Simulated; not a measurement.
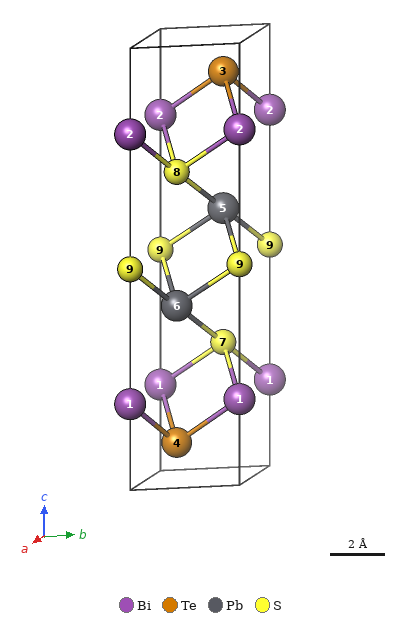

Fig. 1: The starting structure (ball-and-stick view of the cell of the calculation, seen slightly off an axis; atoms are numbered from 1 in the order of the input). An atom can appear more than once, as a periodic image.

## Geometry relaxation, with input and output: Bi2Pb2Te2S3 (part 1 of 2)

Bi2Pb2Te2S3 (P-3m1, 9 atoms in the cell), computed with DFT PBE, scalar-relativistic, plane waves, PAW, no spin polarisation.

The structure derives from an entry of the Crystallography Open Database. It belongs to a series of runs on one base structure; here: structure reported for this formula (P-3m1, No. 164). Figures and captions count atoms from 1; the log counts them from 0 in places.

**The input**
```yaml
crystal:
  lattice:
    - [4.2578790273, 0.0, 0.0]
    - [-2.1289395137, 3.6874314039, 0.0]
    - [0.0, 0.0, 16.9431]
  atoms:
    - { symbol: Bi, position: [0.0, 0.0, 0.19477] }
    - { symbol: Bi, position: [0.0, 0.0, 0.80523] }
    - { symbol: Te, position: [0.3333333333, 0.6666666667, 0.9106] }
    - { symbol: Te, position: [0.6666666667, 0.3333333333, 0.0894] }
    - { symbol: Pb, position: [0.3333333333, 0.6666666667, 0.60123] }
    - { symbol: Pb, position: [0.6666666667, 0.3333333333, 0.39877] }
    - { symbol: S, position: [0.3333333333, 0.6666666667, 0.29817] }
    - { symbol: S, position: [0.6666666667, 0.3333333333, 0.70183] }
    - { symbol: S, position: [0.0, 0.0, 0.5] }
basis:
  ecutwfc: 420
kpoints:
  mp_grid: { grid: [12, 12, 2] }
hamiltonian:
  xc: pbe
scf:
  occupations: { method: gaussian, width: 0.02 }
output:
  forces: true
  stress: true
  eigenvalues: true
relax:
  adjacent_minimum: "off"
  f_tol: 0.01
  max_steps: 80
  cell: { stress_tol: 0.05 }
```

Hardware: 1 thread of Arm Neoverse V1, 24 GiB of memory available, shared host.

Launch command:
```bash
dft run input.yaml --threads 1 --pin off --max-ram 2560MiB --backend cpu --events-out ev --progress --plain --runs-dir out
```

**The program's output**
```
Engine: dft, aarch64-unknown-linux-gnu
Pseudopotentials: kind: paw
Pseudopotential: Bi, paw, valence charge 15, recommended cutoff 420 eV (normal), Bi.paw
Pseudopotential: Te, paw, valence charge 16, recommended cutoff 420 eV (normal), Te.paw
Pseudopotential: Pb, paw, valence charge 14, recommended cutoff 420 eV (normal), Pb.paw
Pseudopotential: S, paw, valence charge 6, recommended cutoff 420 eV (normal), S.paw
Functional definition: PBE
  parameter kappa = 0.804
  parameter beta = 0.06672455060314922
  exchange = pbe_x(kappa = kappa, mu = beta*pi^2/3)
  correlation = pbe_c(beta = beta)
Crystal: 9 atoms, lattice volume = 266.017 Å³
Basis set: ecut = 420 eV, 5175 PW (Γ), exchange–correlation on 60×60×240 points (8 copies of the dense FFT grid, shifted against one another)
Bands: 65, of which v1, the nominal top of the filled ones, is band 54 counted from 1 (53 counted from 0)
Symmetry: 12 space group operations
Space group: P-3m1 (ITA 164), of the structure as read, at distance tolerance 6.4e-5 Å
k-points: 38 of 288
Non-local potential: Bi, projectors of the file, l = 0: 2, l = 1: 2, l = 2: 2, l = 3: 2
Non-local potential: Te, projectors of the file, l = 0: 2, l = 1: 2, l = 2: 2, l = 3: 2
Non-local potential: Pb, projectors of the file, l = 0: 2, l = 1: 2, l = 2: 2, l = 3: 2
Non-local potential: S, projectors of the file, l = 0: 2, l = 1: 2, l = 2: 2
PAW form: soft (Blöchl's): semilocal exchange-correlation on the pseudo side does not see the compensation charge
PAW one-centre angular grid: Bi, 590 points (default); XC on 64 Gauss nodes
PAW one-centre angular grid: Te, 590 points (default); XC on 64 Gauss nodes
PAW one-centre angular grid: Pb, 590 points (default); XC on 64 Gauss nodes
PAW one-centre angular grid: S, 110 points (default); XC on 64 Gauss nodes
Initial density: superposition of atomic densities (neutral atoms: chi_scale 0, normalization atom), corrected by the library's trained network
Initial wavefunctions: pseudopotential atomic-orbital guess
Functional: x = pbe(κ = 0.804, μ = 0.2195149727645171), c = pbe(β = 0.06672455060314922)
SCF iter   1: F=—  HF=-65275.652750 eV  |F-HF|=—  |Δ(HF+E_count)|=         —  Δρ=1.12e-3  dr2=8.65e-3  ethr=1.77e-3  ⟨swp⟩=6.8  Hψ=10210  notcnv=0  defer=5
preconditioner: auto → Resta (q_TF=auto, 2.348 Å⁻¹)  ε∞=3.6  [insulator: Δε(μ)=0.380 eV  Ē_g=11.616 eV  σ=0.020 eV  W_gap=1.00  n_scr=66 (ndim 8)  ℏωp=18.8 eV  f_vac=0.010  D(μ)=0.00/eV (n_scr^D=0)  ε∞_Penn≈3.6]
SCF iter   2: F=—  HF=-65275.649708 eV  |F-HF|=—  |Δ(HF+E_count)|=   3.04e-3  Δρ=5.97e-4  dr2=1.24e-3  ethr=8.01e-6  ⟨swp⟩=2.3  Hψ=4981  notcnv=0  defer=151
SCF iter   3: F=—  HF=-65275.649966 eV  |F-HF|=—  |Δ(HF+E_count)|=   2.58e-4  Δρ=2.44e-4  dr2=2.97e-4  ethr=1.15e-6  ⟨swp⟩=2.0  Hψ=2882  notcnv=0  defer=151
SCF iter   4: F=—  HF=-65275.650065 eV  |F-HF|=—  |Δ(HF+E_count)|=   9.95e-5  Δρ=7.30e-5  dr2=1.55e-5  ethr=2.75e-7  ⟨swp⟩=2.0  Hψ=3020  notcnv=0  defer=151
SCF iter   5: F=—  HF=-65275.649811 eV  |F-HF|=—  |Δ(HF+E_count)|=   2.55e-4  Δρ=2.15e-5  dr2=1.90e-6  ethr=1.43e-8  ⟨swp⟩=2.0  Hψ=4322  notcnv=0  defer=151
SCF iter   6: F=—  HF=-65275.649813 eV  |F-HF|=—  |Δ(HF+E_count)|=   1.96e-6  Δρ=5.43e-6  dr2=1.84e-7  ethr=1.75e-9  ⟨swp⟩=2.0  Hψ=3180  notcnv=0  defer=151
SCF iter   7: F=-65275.649813 eV  HF=-65275.649813 eV  |F-HF|=2.44e-9  |Δ(HF+E_count)|=   1.58e-7  Δρ=1.39e-6  dr2=1.46e-8  ethr=9.26e-11  ⟨swp⟩=11.2  Hψ=12078  notcnv=0
SCF 1 converged in 7 iterations: F = -65275.649813 eV  dr2 = 1.46e-8
  greatest PAW one-centre occupation: 0.998 electrons in one spin orbital (limit 2), on the Te atom at site 3 (counted from 0), in its partial waves of l = 2
relax step   1: F+E_penalty+E_count = -65275.64981269 eV  Δ(F+E_penalty+E_count) = +0.000e0 eV  max|allowed force component| = 5.858e-2 eV/Å  Δτ_max = 0.0000 Å  P = +1.008 GPa  Ω = 266.017 Å³  (7 SCF iters, dr2 threshold 1.00e-7 eV, accepted)
Crystal: 9 atoms, lattice volume = 276.970 Å³
Basis set: ecut = 420 eV, 5391 PW (Γ), exchange–correlation on 60×60×240 points (8 copies of the dense FFT grid, shifted against one another)
Initial density: handed on by an earlier stage of this run
Initial wavefunctions: those handed on with the density
iter 1 solved again at ethr=7.32e-4 eV; its pass at ethr=3.10e-3 eV (dr2=7.91e-1 eV) is discarded
SCF iter   1: F=—  HF=-65275.725017 eV  |F-HF|=—  |Δ(HF+E_count)|=         —  Δρ=4.46e-3  dr2=7.92e-1  ethr=7.32e-4  ⟨swp⟩=1.9  Hψ=11426  notcnv=0
preconditioner: auto → Resta (q_TF=auto, 2.332 Å⁻¹)  ε∞=3.5  [insulator: Δε(μ)=0.399 eV  Ē_g=11.542 eV  σ=0.020 eV  W_gap=1.00  n_scr=66 (ndim 8)  ℏωp=18.4 eV  f_vac=0.018  D(μ)=0.00/eV (n_scr^D=0)  ε∞_Penn≈3.5]
SCF iter   2: F=—  HF=-65275.740109 eV  |F-HF|=—  |Δ(HF+E_count)|=   1.51e-2  Δρ=4.26e-3  dr2=9.63e-1  ethr=7.32e-4  ⟨swp⟩=4.3  Hψ=3939  notcnv=0  defer=1
SCF iter   3: F=—  HF=-65275.669609 eV  |F-HF|=—  |Δ(HF+E_count)|=   7.05e-2  Δρ=1.28e-3  dr2=6.01e-3  ethr=7.32e-4  ⟨swp⟩=2.8  Hψ=3111  notcnv=0  defer=128
SCF iter   4: F=—  HF=-65275.669834 eV  |F-HF|=—  |Δ(HF+E_count)|=   2.24e-4  Δρ=3.90e-4  dr2=1.16e-3  ethr=5.56e-6  ⟨swp⟩=2.1  Hψ=3320  notcnv=0  defer=158
SCF iter   5: F=—  HF=-65275.669746 eV  |F-HF|=—  |Δ(HF+E_count)|=   8.81e-5  Δρ=1.20e-4  dr2=7.29e-5  ethr=1.08e-6  ⟨swp⟩=2.0  Hψ=2849  notcnv=0  defer=158
SCF iter   6: F=—  HF=-65275.669534 eV  |F-HF|=—  |Δ(HF+E_count)|=   2.11e-4  Δρ=3.63e-5  dr2=4.54e-6  ethr=6.75e-8  ⟨swp⟩=2.0  Hψ=3192  notcnv=0  defer=158
SCF iter   7: F=—  HF=-65275.669538 eV  |F-HF|=—  |Δ(HF+E_count)|=   3.80e-6  Δρ=1.30e-5  dr2=1.75e-6  ethr=8.33e-10  ⟨swp⟩=11.8  Hψ=13874  notcnv=0
SCF iter   8: F=-65275.669538 eV  HF=-65275.669538 eV  |F-HF|=2.05e-7  |Δ(HF+E_count)|=   2.37e-7  Δρ=6.24e-6  dr2=3.64e-7  ethr=8.33e-10  ⟨swp⟩=5.3  Hψ=8851  notcnv=0
SCF 2 converged in 8 iterations: F = -65275.669538 eV  dr2 = 3.64e-7
relax step   2: F+E_penalty+E_count = -65275.66953804 eV  Δ(F+E_penalty+E_count) = -1.973e-2 eV  max|allowed force component| = 1.232e-1 eV/Å  Δτ_max = 0.0904 Å  P = -0.553 GPa  Ω = 276.970 Å³  energy of the carried Pulay correction = -1.455e-3 eV  (8 SCF iters, dr2 threshold 9.00e-7 eV, accepted)
Crystal: 9 atoms, lattice volume = 275.875 Å³
Basis set: ecut = 420 eV, 5379 PW (Γ), exchange–correlation on 60×60×240 points (8 copies of the dense FFT grid, shifted against one another)
iter 1 solved again at ethr=2.63e-5 eV; its pass at ethr=3.10e-3 eV (dr2=2.85e-2 eV) is discarded
SCF iter   1: F=—  HF=-65275.682551 eV  |F-HF|=—  |Δ(HF+E_count)|=         —  Δρ=1.86e-3  dr2=2.91e-2  ethr=2.63e-5  ⟨swp⟩=2.9  Hψ=11463  notcnv=0
preconditioner: auto → Resta (q_TF=auto, 2.334 Å⁻¹)  ε∞=3.6  [insulator: Δε(μ)=0.539 eV  Ē_g=11.537 eV  σ=0.020 eV  W_gap=1.00  n_scr=66 (ndim 8)  ℏωp=18.4 eV  f_vac=0.022  D(μ)=0.00/eV (n_scr^D=0)  ε∞_Penn≈3.6]
SCF iter   2: F=—  HF=-65275.680927 eV  |F-HF|=—  |Δ(HF+E_count)|=   1.62e-3  Δρ=9.28e-4  dr2=1.85e-2  ethr=2.63e-5  ⟨swp⟩=3.1  Hψ=3688  notcnv=0
SCF iter   3: F=—  HF=-65275.679761 eV  |F-HF|=—  |Δ(HF+E_count)|=   1.17e-3  Δρ=7.46e-4  dr2=3.31e-3  ethr=1.71e-5  ⟨swp⟩=2.8  Hψ=3016  notcnv=0
SCF iter   4: F=—  HF=-65275.679650 eV  |F-HF|=—  |Δ(HF+E_count)|=   1.10e-4  Δρ=3.47e-4  dr2=3.84e-4  ethr=3.06e-6  ⟨swp⟩=1.3  Hψ=2481  notcnv=0
SCF iter   5: F=—  HF=-65275.679304 eV  |F-HF|=—  |Δ(HF+E_count)|=   3.46e-4  Δρ=8.86e-5  dr2=2.41e-5  ethr=3.56e-7  ⟨swp⟩=2.0  Hψ=3023  notcnv=0
SCF iter   6: F=—  HF=-65275.679312 eV  |F-HF|=—  |Δ(HF+E_count)|=   7.98e-6  Δρ=2.55e-5  dr2=1.48e-6  ethr=2.23e-8  ⟨swp⟩=2.0  Hψ=3256  notcnv=0
SCF iter   7: F=-65275.679314 eV  HF=-65275.679314 eV  |F-HF|=8.15e-8  |Δ(HF+E_count)|=   1.37e-6  Δρ=6.14e-6  dr2=1.22e-7  ethr=8.33e-10  ⟨swp⟩=7.8  Hψ=11691  notcnv=0
SCF 3 converged in 7 iterations: F = -65275.679314 eV  dr2 = 1.22e-7
relax step   3: F+E_penalty+E_count = -65275.67931385 eV  Δ(F+E_penalty+E_count) = -9.776e-3 eV  max|allowed force component| = 1.766e-2 eV/Å  Δτ_max = 0.0606 Å  P = +0.049 GPa  Ω = 275.875 Å³  energy of the carried Pulay correction = -1.312e-3 eV  (7 SCF iters, dr2 threshold 9.00e-7 eV, accepted)
Crystal: 9 atoms, lattice volume = 276.168 Å³
Basis set: ecut = 420 eV, 5393 PW (Γ), exchange–correlation on 60×60×240 points (8 copies of the dense FFT grid, shifted against one another)
iter 1 solved again at ethr=2.14e-6 eV; its pass at ethr=3.10e-3 eV (dr2=2.31e-3 eV) is discarded
SCF iter   1: F=—  HF=-65275.682478 eV  |F-HF|=—  |Δ(HF+E_count)|=         —  Δρ=4.45e-4  dr2=2.74e-3  ethr=2.14e-6  ⟨swp⟩=3.4  Hψ=13083  notcnv=0
preconditioner: auto → Resta (q_TF=auto, 2.333 Å⁻¹)  ε∞=3.5  [insulator: Δε(μ)=0.588 eV  Ē_g=11.539 eV  σ=0.020 eV  W_gap=1.00  n_scr=66 (ndim 8)  ℏωp=18.4 eV  f_vac=0.025  D(μ)=0.00/eV (n_scr^D=0)  ε∞_Penn≈3.5]
SCF iter   2: F=—  HF=-65275.682381 eV  |F-HF|=—  |Δ(HF+E_count)|=   9.66e-5  Δρ=2.92e-4  dr2=2.28e-3  ethr=2.14e-6  ⟨swp⟩=2.0  Hψ=2915  notcnv=0
SCF iter   3: F=—  HF=-65275.682235 eV  |F-HF|=—  |Δ(HF+E_count)|=   1.46e-4  Δρ=1.94e-4  dr2=3.11e-4  ethr=2.11e-6  ⟨swp⟩=1.3  Hψ=2527  notcnv=0
SCF iter   4: F=—  HF=-65275.682225 eV  |F-HF|=—  |Δ(HF+E_count)|=   9.71e-6  Δρ=7.94e-5  dr2=3.99e-5  ethr=2.88e-7  ⟨swp⟩=1.9  Hψ=2758  notcnv=0
SCF iter   5: F=—  HF=-65275.681852 eV  |F-HF|=—  |Δ(HF+E_count)|=   3.74e-4  Δρ=2.57e-5  dr2=2.57e-6  ethr=3.69e-8  ⟨swp⟩=2.0  Hψ=2992  notcnv=0
SCF iter   6: F=—  HF=-65275.681853 eV  |F-HF|=—  |Δ(HF+E_count)|=   1.29e-6  Δρ=1.03e-5  dr2=2.78e-7  ethr=2.38e-9  ⟨swp⟩=2.0  Hψ=3490  notcnv=0
SCF iter   7: F=-65275.681853 eV  HF=-65275.681853 eV  |F-HF|=1.44e-8  |Δ(HF+E_count)|=   2.29e-7  Δρ=2.02e-6  dr2=1.17e-8  ethr=1.96e-10  ⟨swp⟩=7.1  Hψ=10765  notcnv=0
SCF 4 converged in 7 iterations: F = -65275.681853 eV  dr2 = 1.17e-8
relax step   4: F+E_penalty+E_count = -65275.68185333 eV  Δ(F+E_penalty+E_count) = -2.539e-3 eV  max|allowed force component| = 5.015e-3 eV/Å  Δτ_max = 0.0108 Å  P = +0.098 GPa  Ω = 276.168 Å³  energy of the carried Pulay correction = -1.350e-3 eV  (7 SCF iters, dr2 threshold 2.11e-7 eV, accepted)
Crystal: 9 atoms, lattice volume = 277.533 Å³
iter 1 solved again at ethr=2.16e-5 eV; its pass at ethr=3.10e-3 eV (dr2=2.33e-2 eV) is discarded
SCF iter   1: F=—  HF=-65275.684431 eV  |F-HF|=—  |Δ(HF+E_count)|=         —  Δρ=9.72e-4  dr2=2.32e-2  ethr=2.16e-5  ⟨swp⟩=3.3  Hψ=10370  notcnv=0
preconditioner: auto → Resta (q_TF=auto, 2.331 Å⁻¹)  ε∞=3.5  [insulator: Δε(μ)=0.608 eV  Ē_g=11.537 eV  σ=0.020 eV  W_gap=1.00  n_scr=66 (ndim 8)  ℏωp=18.4 eV  f_vac=0.028  D(μ)=0.00/eV (n_scr^D=0)  ε∞_Penn≈3.5]
SCF iter   2: F=—  HF=-65275.684873 eV  |F-HF|=—  |Δ(HF+E_count)|=   4.42e-4  Δρ=7.38e-4  dr2=2.87e-2  ethr=2.15e-5  ⟨swp⟩=3.8  Hψ=3704  notcnv=0
SCF iter   3: F=—  HF=-65275.682834 eV  |F-HF|=—  |Δ(HF+E_count)|=   2.04e-3  Δρ=3.50e-4  dr2=3.31e-4  ethr=2.15e-5  ⟨swp⟩=3.1  Hψ=3032  notcnv=0
SCF iter   4: F=—  HF=-65275.682822 eV  |F-HF|=—  |Δ(HF+E_count)|=   1.19e-5  Δρ=8.49e-5  dr2=3.82e-5  ethr=3.07e-7  ⟨swp⟩=2.0  Hψ=4092  notcnv=0
SCF iter   5: F=—  HF=-65275.682677 eV  |F-HF|=—  |Δ(HF+E_count)|=   1.45e-4  Δρ=2.87e-5  dr2=2.94e-6  ethr=3.54e-8  ⟨swp⟩=2.2  Hψ=3051  notcnv=0
SCF iter   6: F=—  HF=-65275.682416 eV  |F-HF|=—  |Δ(HF+E_count)|=   2.61e-4  Δρ=1.08e-5  dr2=9.00e-7  ethr=2.72e-9  ⟨swp⟩=2.0  Hψ=4142  notcnv=0
SCF iter   7: F=—  HF=-65275.682416 eV  |F-HF|=—  |Δ(HF+E_count)|=   5.38e-8  Δρ=4.29e-6  dr2=4.65e-8  ethr=8.34e-10  ⟨swp⟩=2.0  Hψ=2755  notcnv=0
SCF iter   8: F=-65275.682416 eV  HF=-65275.682416 eV  |F-HF|=6.33e-10  |Δ(HF+E_count)|=   4.32e-8  Δρ=9.21e-7  dr2=3.65e-9  ethr=2.67e-11  ⟨swp⟩=7.1  Hψ=10561  notcnv=0
SCF 5 converged in 8 iterations: F = -65275.682416 eV  dr2 = 3.65e-9
relax step   5: F+E_penalty+E_count = -65275.68241621 eV  Δ(F+E_penalty+E_count) = -5.629e-4 eV  max|allowed force component| = 2.709e-2 eV/Å  Δτ_max = 0.0230 Å  P = -0.004 GPa  Ω = 277.533 Å³  energy of the carried Pulay correction = -1.528e-3 eV  (8 SCF iters, dr2 threshold 2.88e-8 eV, accepted)
Crystal: 9 atoms, lattice volume = 278.830 Å³
Basis set: ecut = 420 eV, 5405 PW (Γ), exchange–correlation on 60×60×240 points (8 copies of the dense FFT grid, shifted against one another)
iter 1 solved again at ethr=3.19e-5 eV; its pass at ethr=3.10e-3 eV (dr2=3.45e-2 eV) is discarded
SCF iter   1: F=—  HF=-65275.685541 eV  |F-HF|=—  |Δ(HF+E_count)|=         —  Δρ=1.21e-3  dr2=3.46e-2  ethr=3.19e-5  ⟨swp⟩=3.0  Hψ=10505  notcnv=0
preconditioner: auto → Resta (q_TF=auto, 2.329 Å⁻¹)  ε∞=3.5  [insulator: Δε(μ)=0.634 eV  Ē_g=11.536 eV  σ=0.020 eV  W_gap=1.00  n_scr=66 (ndim 8)  ℏωp=18.3 eV  f_vac=0.034  D(μ)=0.00/eV (n_scr^D=0)  ε∞_Penn≈3.5]
SCF iter   2: F=—  HF=-65275.686092 eV  |F-HF|=—  |Δ(HF+E_count)|=   5.52e-4  Δρ=9.07e-4  dr2=4.18e-2  ethr=3.19e-5  ⟨swp⟩=3.9  Hψ=3769  notcnv=0
SCF iter   3: F=—  HF=-65275.683102 eV  |F-HF|=—  |Δ(HF+E_count)|=   2.99e-3  Δρ=4.32e-4  dr2=5.06e-4  ethr=3.19e-5  ⟨swp⟩=3.2  Hψ=3113  notcnv=0
SCF iter   4: F=—  HF=-65275.683098 eV  |F-HF|=—  |Δ(HF+E_count)|=   3.64e-6  Δρ=1.22e-4  dr2=5.77e-5  ethr=4.69e-7  ⟨swp⟩=2.0  Hψ=3864  notcnv=0
SCF iter   5: F=—  HF=-65275.682980 eV  |F-HF|=—  |Δ(HF+E_count)|=   1.18e-4  Δρ=3.43e-5  dr2=3.79e-6  ethr=5.35e-8  ⟨swp⟩=2.0  Hψ=2917  notcnv=0
SCF iter   6: F=—  HF=-65275.682723 eV  |F-HF|=—  |Δ(HF+E_count)|=   2.57e-4  Δρ=1.14e-5  dr2=4.19e-7  ethr=3.51e-9  ⟨swp⟩=2.0  Hψ=4120  notcnv=0
SCF iter   7: F=-65275.682724 eV  HF=-65275.682723 eV  |F-HF|=3.60e-8  |Δ(HF+E_count)|=   1.00e-7  Δρ=4.45e-6  dr2=4.40e-8  ethr=4.25e-11  ⟨swp⟩=6.2  Hψ=12128  notcnv=0
SCF 6 converged in 7 iterations: F = -65275.682724 eV  dr2 = 4.40e-8
relax step   6: F+E_penalty+E_count = -65275.68272351 eV  Δ(F+E_penalty+E_count) = -3.073e-4 eV  max|allowed force component| = 3.849e-3 eV/Å  Δτ_max = 0.0325 Å  P = -0.002 GPa  Ω = 278.830 Å³  energy of the carried Pulay correction = -1.696e-3 eV  (7 SCF iters, dr2 threshold 4.59e-8 eV, accepted)
Crystal: 9 atoms, lattice volume = 279.244 Å³
Basis set: ecut = 420 eV, 5417 PW (Γ), exchange–correlation on 60×60×240 points (8 copies of the dense FFT grid, shifted against one another)
iter 1 solved again at ethr=3.44e-6 eV; its pass at ethr=3.10e-3 eV (dr2=3.72e-3 eV) is discarded
SCF iter   1: F=—  HF=-65275.683329 eV  |F-HF|=—  |Δ(HF+E_count)|=         —  Δρ=4.07e-4  dr2=3.75e-3  ethr=3.44e-6  ⟨swp⟩=2.5  Hψ=10259  notcnv=0
preconditioner: auto → Resta (q_TF=auto, 2.329 Å⁻¹)  ε∞=3.5  [insulator: Δε(μ)=0.652 eV  Ē_g=11.531 eV  σ=0.020 eV  W_gap=1.00  n_scr=66 (ndim 8)  ℏωp=18.3 eV  f_vac=0.036  D(μ)=0.00/eV (n_scr^D=0)  ε∞_Penn≈3.5]
SCF iter   2: F=—  HF=-65275.683389 eV  |F-HF|=—  |Δ(HF+E_count)|=   5.98e-5  Δρ=3.00e-4  dr2=4.56e-3  ethr=3.44e-6  ⟨swp⟩=2.6  Hψ=3219  notcnv=0
SCF iter   3: F=—  HF=-65275.683064 eV  |F-HF|=—  |Δ(HF+E_count)|=   3.25e-4  Δρ=1.50e-4  dr2=6.66e-5  ethr=3.44e-6  ⟨swp⟩=1.3  Hψ=2517  notcnv=0
SCF iter   4: F=—  HF=-65275.682964 eV  |F-HF|=—  |Δ(HF+E_count)|=   1.00e-4  Δρ=4.26e-5  dr2=9.21e-6  ethr=6.17e-8  ⟨swp⟩=2.0  Hψ=4144  notcnv=0
SCF iter   5: F=—  HF=-65275.682704 eV  |F-HF|=—  |Δ(HF+E_count)|=   2.60e-4  Δρ=1.47e-5  dr2=6.83e-7  ethr=8.53e-9  ⟨swp⟩=2.1  Hψ=2785  notcnv=0
SCF iter   6: F=—  HF=-65275.682704 eV  |F-HF|=—  |Δ(HF+E_count)|=   1.40e-7  Δρ=5.07e-6  dr2=1.90e-7  ethr=6.33e-10  ⟨swp⟩=2.0  Hψ=4370  notcnv=0
SCF iter   7: F=—  HF=-65275.682704 eV  |F-HF|=—  |Δ(HF+E_count)|=   1.54e-8  Δρ=1.97e-6  dr2=1.05e-8  ethr=1.76e-10  ⟨swp⟩=2.3  Hψ=3131  notcnv=0
SCF iter   8: F=—  HF=-65275.682704 eV  |F-HF|=—  |Δ(HF+E_count)|=   7.21e-9  Δρ=3.48e-7  dr2=5.02e-10  ethr=9.77e-12  ⟨swp⟩=2.0  Hψ=3367  notcnv=0
SCF iter   9: F=-65275.682704 eV  HF=-65275.682704 eV  |F-HF|=2.18e-11  |Δ(HF+E_count)|=  3.20e-10  Δρ=1.16e-7  dr2=8.41e-11  ethr=1.00e-12  ⟨swp⟩=7.0  Hψ=11401  notcnv=0
SCF 7 converged in 9 iterations: F = -65275.682704 eV  dr2 = 8.41e-11
relax step   7: F+E_penalty+E_count = -65275.68270384 eV  Δ(F+E_penalty+E_count) = +1.967e-5 eV  max|allowed force component| = 4.305e-4 eV/Å  Δτ_max = 0.0108 Å  P = +0.001 GPa  Ω = 279.244 Å³  energy of the carried Pulay correction = -1.750e-3 eV  (9 SCF iters, accepted)
Initial wavefunctions: pseudopotential atomic-orbital guess (no wavefunctions were taken with the density)
iter 1 solved again at ethr=3.55e-7 eV; its pass at ethr=3.10e-3 eV (dr2=3.83e-4 eV) is discarded
SCF iter   1: F=—  HF=-65275.680470 eV  |F-HF|=—  |Δ(HF+E_count)|=         —  Δρ=2.49e-4  dr2=6.53e-6  ethr=3.55e-7  ⟨swp⟩=3.8  Hψ=17548  notcnv=0
preconditioner: auto → Resta (q_TF=auto, 2.329 Å⁻¹)  ε∞=3.5  [insulator: Δε(μ)=0.656 eV  Ē_g=11.529 eV  σ=0.020 eV  W_gap=1.00  n_scr=66 (ndim 8)  ℏωp=18.3 eV  f_vac=0.036  D(μ)=0.00/eV (n_scr^D=0)  ε∞_Penn≈3.5]
SCF iter   2: F=—  HF=-65275.683279 eV  |F-HF|=—  |Δ(HF+E_count)|=   2.81e-3  Δρ=1.26e-4  dr2=3.74e-6  ethr=6.04e-9  ⟨swp⟩=2.2  Hψ=4487  notcnv=0
SCF iter   3: F=—  HF=-65275.684207 eV  |F-HF|=—  |Δ(HF+E_count)|=   9.27e-4  Δρ=5.18e-5  dr2=4.56e-6  ethr=3.47e-9  ⟨swp⟩=2.0  Hψ=3166  notcnv=0
SCF iter   4: F=—  HF=-65275.684382 eV  |F-HF|=—  |Δ(HF+E_count)|=   1.75e-4  Δρ=1.07e-5  dr2=5.92e-8  ethr=3.47e-9  ⟨swp⟩=2.0  Hψ=2777  notcnv=0
SCF iter   5: F=—  HF=-65275.684389 eV  |F-HF|=—  |Δ(HF+E_count)|=   7.35e-6  Δρ=1.92e-6  dr2=1.39e-8  ethr=5.49e-11  ⟨swp⟩=2.0  Hψ=3185  notcnv=0
SCF iter   6: F=—  HF=-65275.684389 eV  |F-HF|=—  |Δ(HF+E_count)|=   1.51e-7  Δρ=5.02e-7  dr2=2.30e-9  ethr=1.29e-11  ⟨swp⟩=2.0  Hψ=3049  notcnv=0
SCF iter   7: F=—  HF=-65275.684389 eV  |F-HF|=—  |Δ(HF+E_count)|=   1.35e-9  Δρ=2.67e-7  dr2=4.69e-10  ethr=2.13e-12  ⟨swp⟩=2.0  Hψ=3192  notcnv=0
SCF iter   8: F=-65275.684389 eV  HF=-65275.684389 eV  |F-HF|=4.37e-11  |Δ(HF+E_count)|=   2.30e-9  Δρ=7.71e-8  dr2=2.37e-11  ethr=1.00e-12  ⟨swp⟩=3.9  Hψ=10242  notcnv=0
SCF 8 converged in 8 iterations: F = -65275.684389 eV  dr2 = 2.37e-11
relax step   8: F+E_penalty+E_count = -65275.68438920 eV  Δ(F+E_penalty+E_count) = -1.685e-3 eV  max|allowed force component| = 4.184e-4 eV/Å  Δτ_max = 0.0000 Å  P = -0.000 GPa  Ω = 279.244 Å³  stress off target by 6.62e-4 GPa  SCF on the basis re-selected at this cell (its energy is not comparable with the rows above)  (8 SCF iters)
```

Run time: the PBE cell relaxation behind this (9 atoms in its input) needed 6.9 min of wall time on one thread of Arm Neoverse V1. The machine was shared with other jobs. The program was a development build.
